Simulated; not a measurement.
# Atoms in CO₂

CO₂, tetragonal, space group I4̄2d (No. 122), a = 3.918 Å and c = 5.937 Å. This is the relaxed structure, by PBEsol.

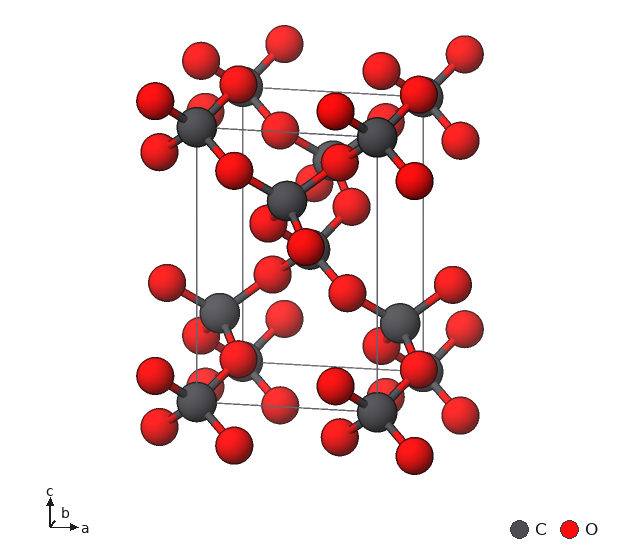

The frame is the conventional cell. Atoms beyond the cell are drawn where they complete the neighbours of those inside.

Around each C lie four O, at the corners of a tetrahedron, 1.39 Å away. The CO₄ tetrahedra share corners with one another. Each O is bound to two C. Taken together, the bonds run through the whole crystal in three dimensions.

With 4 formula units in a cell of 91.1 Å³ the density is 3.21 g/cm³.

The run (cell relaxation, PBEsol, CO2, 6 atoms, k-mesh 8×8×8, cutoff 420 eV) took 15 s on 4 threads of Arm Neoverse V1, shared host.
